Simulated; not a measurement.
**RhAu: geometry relaxation (part 1 of 2)**

- system: RhAu (P-3m1, 6 atoms in the cell)
- method: DFT PBE, scalar-relativistic, plane waves, PAW, no spin polarisation

The structure derives from an entry of the Crystallography Open Database. It belongs to a series of runs on one base structure; here: superlattice of 3 and 3 planes along [1 1 1]. Figures and captions count atoms from 1; the log counts them from 0 in places.

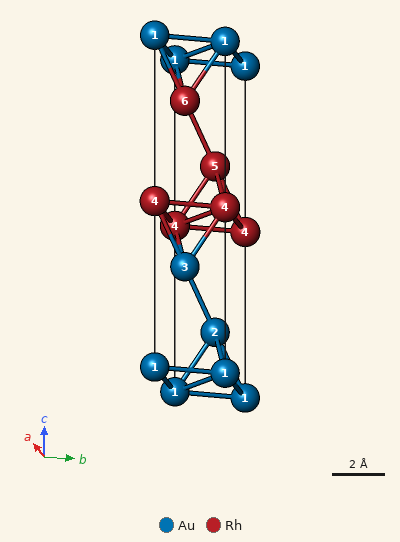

Figure 1. The structure as given in the input (ball-and-stick view of the cell of the calculation, seen at an oblique angle; atoms are numbered from 1 in the order of the input). Near neighbours in the crystal (not all of them lie inside the picture): Au has 9 Au at 2.82 Å and 3 Rh at 2.82 Å; Au has 12 Au at 2.82 Å; Rh has 3 Au at 2.82 Å and 9 Rh at 2.82 Å; Rh has 12 Rh at 2.82 Å.

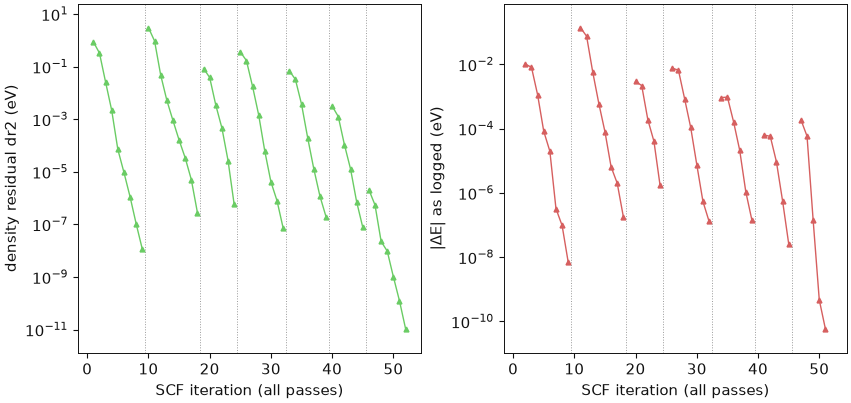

Figure 2. Convergence of the self-consistent field: density residual dr2 and size of the energy change against the SCF iteration. The dotted lines part the SCF passes of the relaxation: geometry steps, rejected trials and re-solves on a re-selected basis. The 7 passes take 6 to 9 iterations each, 52 in all.

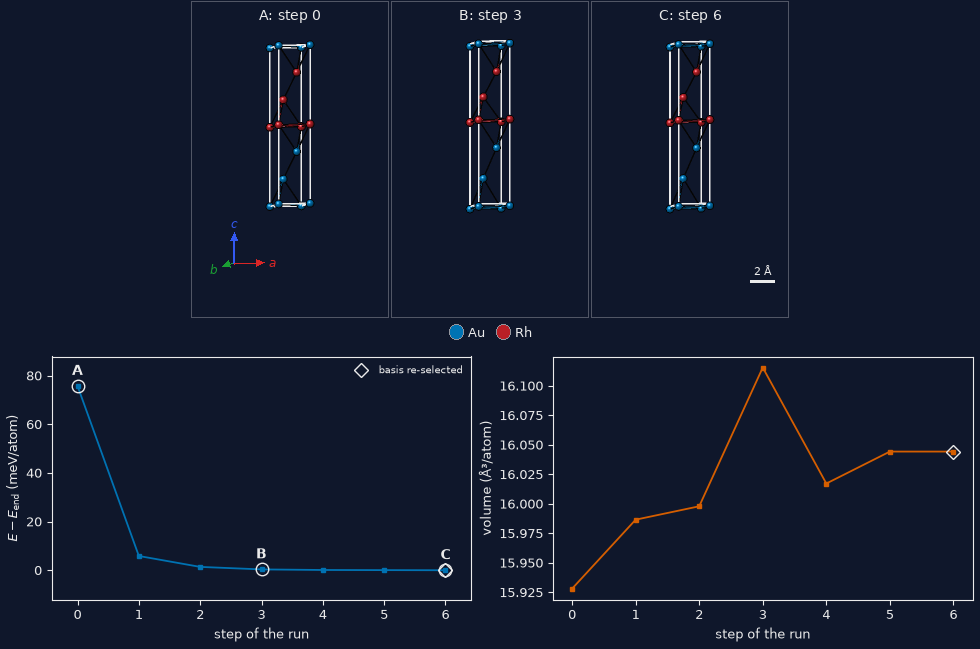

Figure 3. Frames of the relaxation (ball-and-stick view of the cell of the calculation, seen at an oblique angle) above the curves, on which the letters mark them (the first geometry is step 0 here and step 1 in the log).

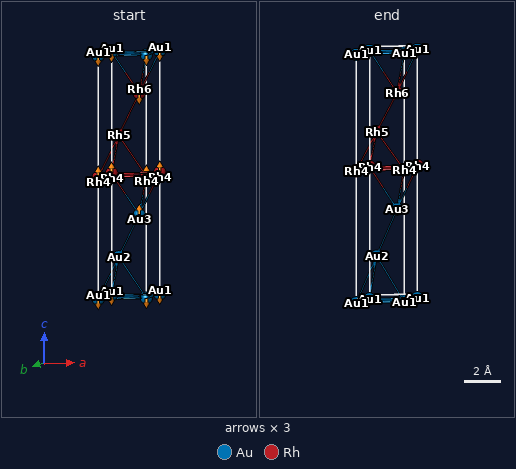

Figure 4. Before (left) and after (right) the relaxation, at one scale (ball-and-stick view of the cell of the calculation, seen at an oblique angle). The orange arrows give the displacements (without the part carried along by the change of the cell), magnified 3 times. The energy falls by 75.7 meV per atom in 5 geometry steps. Largest force component: 1.3 eV/Å at the start, 0.0011 eV/Å at the end. Pressure: 0.41 GPa at the start and 0.00 GPa at the end. The largest moves relative to the cell, 0.24 Å, are those of Rh4 and Rh6. By element the largest moves are Rh 0.24 Å, Au 0.22 Å. The volume changes by +0.7 %, with a = b 2.824 → 2.804 Å (−0.7 %), c 13.836 → 14.135 Å (+2.2 %). Among the contacts that change: Au1–Au2 2.824 → 3.038 Å, Rh4–Rh5 2.824 → 2.668 Å, Au1–Rh6 2.824 → 2.875 Å, Rh4–Rh4 2.824 → 2.804 Å. The space group stays P-3m1 (No. 164). A last SCF at the same geometry on a re-selected plane-wave basis shifts the energy by next to nothing (0.0 meV per atom). (Atoms are counted from 1 in the order of the input.)

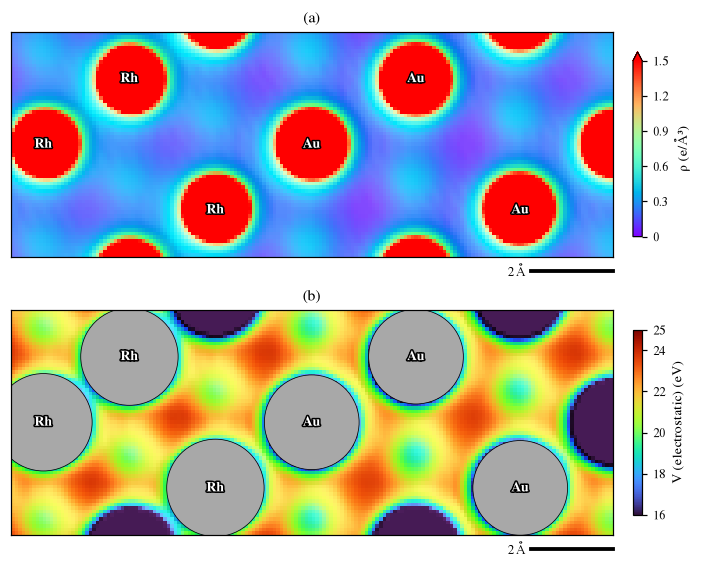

Figure 5. (a) valence electron density; (b) electrostatic potential (local pseudopotential plus Hartree) felt by an electron on the (110) plane of the conventional cell. Grey discs, where drawn, cover atomic cores. The section cuts through Au and Rh sites. Rh–Rh (2.67 Å): ρ at the midpoint is about 0.38 e/Å³. Rh–Au (2.88 Å): ρ at the midpoint is about 0.28 e/Å³. Au–Au (3.04 Å): ρ at the midpoint is about 0.22 e/Å³. Away from the nuclei the density in this plane falls to 0.09 e/Å³ at its lowest. Outside the cores the potential energy rises away from the atoms and is highest about 2.0 Å from the nearest atoms; outside the discs it spans about 7 eV, and its zero is arbitrary. Core electrons are frozen (PAW), so the fields are smoothed inside the atomic spheres.

The input and output of the run follow.

Input file:
```yaml
crystal:
  lattice:
    - [2.8241834322, 0.0, 0.0]
    - [-1.4120917161, 2.4458145972, 0.0]
    - [0.0, 0.0, 13.8356166976]
  atoms:
    - { symbol: Au, position: [0.0, 0.0, 0.0] }
    - { symbol: Au, position: [0.3333333333, 0.6666666667, 0.1666666667] }
    - { symbol: Au, position: [0.6666666667, 0.3333333333, 0.3333333333] }
    - { symbol: Rh, position: [0.0, 0.0, 0.5] }
    - { symbol: Rh, position: [0.3333333333, 0.6666666667, 0.6666666667] }
    - { symbol: Rh, position: [0.6666666667, 0.3333333333, 0.8333333333] }
basis:
  ecutwfc: 420
kpoints:
  mp_grid: { grid: [12, 12, 4] }
hamiltonian:
  xc: pbe
scf:
  occupations: { method: gaussian, width: 0.1 }
output:
  forces: true
  stress: true
  eigenvalues: true
  populations: true
  write_density: true
  write_potential: true
  elf: true
  volumetric_format: npy
relax:
  adjacent_minimum: "off"
  f_tol: 0.01
  max_steps: 45
  cell: { stress_tol: 0.05 }
```

Command:
```bash
dft run input.yaml --threads 2 --pin off --max-ram 5120MiB --backend cpu --events-out ev --progress --plain --runs-dir out
```

What the program printed:
```
Engine: dft, x86_64-unknown-linux-gnu
Pseudopotentials: kind: paw
Pseudopotential: Au, paw, valence charge 19, recommended cutoff 420 eV (normal), Au.paw
Pseudopotential: Rh, paw, valence charge 17, recommended cutoff 420 eV (normal), Rh.paw
Functional definition: PBE
  parameter kappa = 0.804
  parameter beta = 0.06672455060314922
  exchange = pbe_x(kappa = kappa, mu = beta*pi^2/3)
  correlation = pbe_c(beta = beta)
Crystal: 6 atoms, lattice volume = 95.569 Å³
Basis set: ecut = 420 eV, 1871 PW (Γ), exchange–correlation on 40×40×192 points (8 copies of the dense FFT grid, shifted against one another)
Bands: 65, of which v1, the nominal top of the filled ones, is band 54 counted from 1 (53 counted from 0)
Symmetry: 12 space group operations
Space group: P-3m1 (ITA 164), of the structure as read, at distance tolerance 4.6e-5 Å
k-points: 69 of 576
Non-local potential: Au, projectors of the file, l = 0: 3, l = 1: 2, l = 2: 2, l = 3: 1
Non-local potential: Rh, projectors of the file, l = 0: 3, l = 1: 2, l = 2: 2, l = 3: 1
PAW form: soft (Blöchl's): semilocal exchange-correlation on the pseudo side does not see the compensation charge
PAW one-centre angular grid: Au, 590 points (default); XC on 64 Gauss nodes
PAW one-centre angular grid: Rh, 590 points (default); XC on 64 Gauss nodes
Initial density: superposition of atomic densities (neutral atoms: chi_scale 0, normalization atom), corrected by the library's trained network
Initial wavefunctions: pseudopotential atomic-orbital guess
Functional: x = pbe(κ = 0.804, μ = 0.2195149727645171), c = pbe(β = 0.06672455060314922)
SCF iter   1: F=—  HF=-58655.704240 eV  |F-HF|=—  |Δ(HF+E_count)|=         —  Δρ=1.20e-2  dr2=8.85e-1  ethr=1.77e-3  ⟨swp⟩=5.7  Hψ=13911  notcnv=0  defer=83
preconditioner: auto → Kerker (q_TF=auto, 2.784 Å⁻¹)  [metal: Δε(μ)=0.001 eV  Ē_g=8.554 eV  σ=0.100 eV  W_gap=0.00  n_scr=42 (ndim 8)  ℏωp=29.4 eV  f_vac=0.000  D(μ)=6.19/eV (n_scr^D=68)]
SCF iter   2: F=—  HF=-58655.694084 eV  |F-HF|=—  |Δ(HF+E_count)|=   1.02e-2  Δρ=5.81e-3  dr2=3.30e-1  ethr=8.20e-4  ⟨swp⟩=1.0  Hψ=5175  notcnv=0  defer=97
SCF iter   3: F=—  HF=-58655.685971 eV  |F-HF|=—  |Δ(HF+E_count)|=   8.11e-3  Δρ=9.25e-4  dr2=2.60e-2  ethr=3.05e-4  ⟨swp⟩=1.0  Hψ=4238  notcnv=0  defer=97
SCF iter   4: F=—  HF=-58655.684838 eV  |F-HF|=—  |Δ(HF+E_count)|=   1.13e-3  Δρ=3.63e-4  dr2=2.18e-3  ethr=2.41e-5  ⟨swp⟩=1.0  Hψ=4238  notcnv=0  defer=97
SCF iter   5: F=—  HF=-58655.684755 eV  |F-HF|=—  |Δ(HF+E_count)|=   8.27e-5  Δρ=1.32e-4  dr2=7.15e-5  ethr=2.02e-6  ⟨swp⟩=1.0  Hψ=4238  notcnv=0  defer=97
SCF iter   6: F=—  HF=-58655.684735 eV  |F-HF|=—  |Δ(HF+E_count)|=   1.98e-5  Δρ=5.28e-5  dr2=9.46e-6  ethr=6.62e-8  ⟨swp⟩=1.4  Hψ=4359  notcnv=0  defer=97
SCF iter   7: F=—  HF=-58655.684735 eV  |F-HF|=—  |Δ(HF+E_count)|=   3.21e-7  Δρ=1.48e-5  dr2=1.12e-6  ethr=8.76e-9  ⟨swp⟩=1.1  Hψ=4261  notcnv=0  defer=97
SCF iter   8: F=—  HF=-58655.684735 eV  |F-HF|=—  |Δ(HF+E_count)|=   9.66e-8  Δρ=7.32e-6  dr2=1.04e-7  ethr=1.03e-9  ⟨swp⟩=1.7  Hψ=4721  notcnv=0  defer=97
SCF iter   9: F=-58655.684735 eV  HF=-58655.684735 eV  |F-HF|=8.85e-9  |Δ(HF+E_count)|=   6.88e-9  Δρ=3.55e-6  dr2=1.14e-8  ethr=9.26e-11  ⟨swp⟩=12.9  Hψ=27390  notcnv=0
SCF 1 converged in 9 iterations: F = -58655.684735 eV  dr2 = 1.14e-8
  greatest PAW one-centre occupation: 1.000 electrons in one spin orbital (limit 2), on the Au atom at site 2 (counted from 0), in its partial waves of l = 0
relax step   1: F+E_penalty+E_count = -58655.68473482 eV  Δ(F+E_penalty+E_count) = +0.000e0 eV  max|allowed force component| = 1.275e0 eV/Å  Δτ_max = 0.0000 Å  P = +0.412 GPa  Ω = 95.569 Å³  (9 SCF iters, dr2 threshold 1.00e-7 eV, accepted)
Crystal: 6 atoms, lattice volume = 95.919 Å³
Basis set: ecut = 420 eV, 1883 PW (Γ), exchange–correlation on 40×40×192 points (8 copies of the dense FFT grid, shifted against one another)
Initial density: handed on by an earlier stage of this run
Initial wavefunctions: those handed on with the density
iter 1 solved again at ethr=2.83e-3 eV; its pass at ethr=3.10e-3 eV (dr2=3.05e0 eV) is discarded
SCF iter   1: F=—  HF=-58656.324864 eV  |F-HF|=—  |Δ(HF+E_count)|=         —  Δρ=3.61e-2  dr2=3.05e0  ethr=2.83e-3  ⟨swp⟩=1.8  Hψ=18270  notcnv=0
preconditioner: auto → Kerker (q_TF=auto, 2.783 Å⁻¹)  [metal: Δε(μ)=0.014 eV  Ē_g=8.517 eV  σ=0.100 eV  W_gap=0.08  n_scr=42 (ndim 8)  ℏωp=29.4 eV  f_vac=0.000  D(μ)=6.85/eV (n_scr^D=80)]
SCF iter   2: F=—  HF=-58656.185838 eV  |F-HF|=—  |Δ(HF+E_count)|=   1.39e-1  Δρ=1.70e-2  dr2=9.49e-1  ethr=2.82e-3  ⟨swp⟩=1.0  Hψ=4485  notcnv=0
SCF iter   3: F=—  HF=-58656.110505 eV  |F-HF|=—  |Δ(HF+E_count)|=   7.53e-2  Δρ=3.09e-3  dr2=4.80e-2  ethr=8.78e-4  ⟨swp⟩=2.0  Hψ=5110  notcnv=0  defer=32
SCF iter   4: F=—  HF=-58656.104702 eV  |F-HF|=—  |Δ(HF+E_count)|=   5.80e-3  Δρ=1.42e-3  dr2=5.29e-3  ethr=4.45e-5  ⟨swp⟩=1.6  Hψ=5595  notcnv=0  defer=33
SCF iter   5: F=—  HF=-58656.104100 eV  |F-HF|=—  |Δ(HF+E_count)|=   6.02e-4  Δρ=8.27e-4  dr2=9.00e-4  ethr=4.90e-6  ⟨swp⟩=1.1  Hψ=4452  notcnv=0  defer=33
SCF iter   6: F=—  HF=-58656.104021 eV  |F-HF|=—  |Δ(HF+E_count)|=   7.96e-5  Δρ=1.64e-4  dr2=1.63e-4  ethr=8.33e-7  ⟨swp⟩=1.1  Hψ=4381  notcnv=0  defer=33
SCF iter   7: F=—  HF=-58656.104014 eV  |F-HF|=—  |Δ(HF+E_count)|=   6.46e-6  Δρ=5.20e-5  dr2=3.41e-5  ethr=1.51e-7  ⟨swp⟩=1.2  Hψ=4353  notcnv=0  defer=33
SCF iter   8: F=—  HF=-58656.104012 eV  |F-HF|=—  |Δ(HF+E_count)|=   2.00e-6  Δρ=3.96e-5  dr2=5.07e-6  ethr=3.16e-8  ⟨swp⟩=1.2  Hψ=4327  notcnv=0  defer=33
SCF iter   9: F=-58656.104012 eV  HF=-58656.104012 eV  |F-HF|=1.87e-7  |Δ(HF+E_count)|=   1.82e-7  Δρ=2.41e-5  dr2=2.81e-7  ethr=5.56e-10  ⟨swp⟩=12.4  Hψ=30868  notcnv=0
SCF 2 converged in 9 iterations: F = -58656.104012 eV  dr2 = 2.81e-7
relax step   2: F+E_penalty+E_count = -58656.10401189 eV  Δ(F+E_penalty+E_count) = -4.193e-1 eV  max|allowed force component| = 1.842e-1 eV/Å  Δτ_max = 0.1975 Å  P = -0.089 GPa  Ω = 95.919 Å³  energy of the carried Pulay correction = -1.680e-4 eV  (9 SCF iters, dr2 threshold 6.00e-7 eV, accepted)
Crystal: 6 atoms, lattice volume = 95.987 Å³
iter 1 solved again at ethr=7.96e-5 eV; its pass at ethr=3.10e-3 eV (dr2=8.60e-2 eV) is discarded
SCF iter   1: F=—  HF=-58656.136265 eV  |F-HF|=—  |Δ(HF+E_count)|=         —  Δρ=3.95e-3  dr2=8.52e-2  ethr=7.96e-5  ⟨swp⟩=1.6  Hψ=18505  notcnv=0
preconditioner: auto → Kerker (q_TF=auto, 2.782 Å⁻¹)  [metal: Δε(μ)=0.002 eV  Ē_g=8.497 eV  σ=0.100 eV  W_gap=0.01  n_scr=42 (ndim 8)  ℏωp=29.4 eV  f_vac=0.000  D(μ)=7.14/eV (n_scr^D=82)]
SCF iter   2: F=—  HF=-58656.133322 eV  |F-HF|=—  |Δ(HF+E_count)|=   2.94e-3  Δρ=2.17e-3  dr2=3.88e-2  ethr=7.89e-5  ⟨swp⟩=1.0  Hψ=4485  notcnv=0
SCF iter   3: F=—  HF=-58656.131131 eV  |F-HF|=—  |Δ(HF+E_count)|=   2.19e-3  Δρ=4.20e-4  dr2=3.44e-3  ethr=3.59e-5  ⟨swp⟩=1.0  Hψ=4485  notcnv=0
SCF iter   4: F=—  HF=-58656.130941 eV  |F-HF|=—  |Δ(HF+E_count)|=   1.90e-4  Δρ=2.40e-4  dr2=4.63e-4  ethr=3.18e-6  ⟨swp⟩=1.0  Hψ=4485  notcnv=0
SCF iter   5: F=—  HF=-58656.130901 eV  |F-HF|=—  |Δ(HF+E_count)|=   4.01e-5  Δρ=6.60e-5  dr2=2.68e-5  ethr=4.29e-7  ⟨swp⟩=1.0  Hψ=4485  notcnv=0
SCF iter   6: F=-58656.130899 eV  HF=-58656.130900 eV  |F-HF|=3.37e-7  |Δ(HF+E_count)|=   1.70e-6  Δρ=2.18e-5  dr2=5.74e-7  ethr=5.56e-10  ⟨swp⟩=8.8  Hψ=30244  notcnv=0
SCF 3 converged in 6 iterations: F = -58656.130899 eV  dr2 = 5.74e-7
relax step   3: F+E_penalty+E_count = -58656.13089921 eV  Δ(F+E_penalty+E_count) = -2.689e-2 eV  max|allowed force component| = 7.309e-2 eV/Å  Δτ_max = 0.0286 Å  P = +0.059 GPa  Ω = 95.987 Å³  energy of the carried Pulay correction = -2.005e-4 eV  (6 SCF iters, dr2 threshold 6.00e-7 eV, accepted)
Crystal: 6 atoms, lattice volume = 96.693 Å³
iter 1 solved again at ethr=3.43e-4 eV; its pass at ethr=3.10e-3 eV (dr2=3.71e-1 eV) is discarded
SCF iter   1: F=—  HF=-58656.152284 eV  |F-HF|=—  |Δ(HF+E_count)|=         —  Δρ=5.98e-3  dr2=3.65e-1  ethr=3.43e-4  ⟨swp⟩=1.3  Hψ=18956  notcnv=0
preconditioner: auto → Kerker (q_TF=auto, 2.779 Å⁻¹)  [metal: Δε(μ)=0.005 eV  Ē_g=8.449 eV  σ=0.100 eV  W_gap=0.03  n_scr=42 (ndim 8)  ℏωp=29.3 eV  f_vac=0.000  D(μ)=6.80/eV (n_scr^D=82)]
SCF iter   2: F=—  HF=-58656.144642 eV  |F-HF|=—  |Δ(HF+E_count)|=   7.64e-3  Δρ=3.27e-3  dr2=1.71e-1  ethr=3.38e-4  ⟨swp⟩=1.0  Hψ=4485  notcnv=0
SCF iter   3: F=—  HF=-58656.138063 eV  |F-HF|=—  |Δ(HF+E_count)|=   6.58e-3  Δρ=7.93e-4  dr2=1.79e-2  ethr=1.59e-4  ⟨swp⟩=1.0  Hψ=4485  notcnv=0
SCF iter   4: F=—  HF=-58656.137201 eV  |F-HF|=—  |Δ(HF+E_count)|=   8.63e-4  Δρ=4.39e-4  dr2=1.47e-3  ethr=1.66e-5  ⟨swp⟩=1.0  Hψ=4485  notcnv=0
SCF iter   5: F=—  HF=-58656.137091 eV  |F-HF|=—  |Δ(HF+E_count)|=   1.09e-4  Δρ=1.22e-4  dr2=6.14e-5  ethr=1.36e-6  ⟨swp⟩=1.0  Hψ=4485  notcnv=0
SCF iter   6: F=—  HF=-58656.137099 eV  |F-HF|=—  |Δ(HF+E_count)|=   7.48e-6  Δρ=4.88e-5  dr2=4.17e-6  ethr=5.69e-8  ⟨swp⟩=1.0  Hψ=4488  notcnv=0
SCF iter   7: F=—  HF=-58656.137098 eV  |F-HF|=—  |Δ(HF+E_count)|=   5.41e-7  Δρ=1.56e-5  dr2=7.92e-7  ethr=5.56e-10  ⟨swp⟩=10.2  Hψ=30242  notcnv=0
SCF iter   8: F=-58656.137098 eV  HF=-58656.137098 eV  |F-HF|=5.53e-8  |Δ(HF+E_count)|=   1.30e-7  Δρ=7.58e-6  dr2=7.24e-8  ethr=5.56e-10  ⟨swp⟩=7.7  Hψ=25895  notcnv=0
SCF 4 converged in 8 iterations: F = -58656.137098 eV  dr2 = 7.24e-8
relax step   4: F+E_penalty+E_count = -58656.13709787 eV  Δ(F+E_penalty+E_count) = -6.199e-3 eV  max|allowed force component| = 3.901e-2 eV/Å  Δτ_max = 0.0288 Å  P = -0.676 GPa  Ω = 96.693 Å³  energy of the carried Pulay correction = -5.361e-4 eV  (8 SCF iters, dr2 threshold 6.00e-7 eV, accepted)
Crystal: 6 atoms, lattice volume = 96.103 Å³
iter 1 solved again at ethr=6.42e-5 eV; its pass at ethr=3.10e-3 eV (dr2=6.94e-2 eV) is discarded
```

Cost: the PBE cell relaxation behind this (6 atoms in its input) needed 3.6 min on 2 threads of Intel Xeon at 2.5 GHz (Skylake/Cascade Lake), with a peak memory of 0.65 GiB. The host was shared with other jobs. The program was a development build.
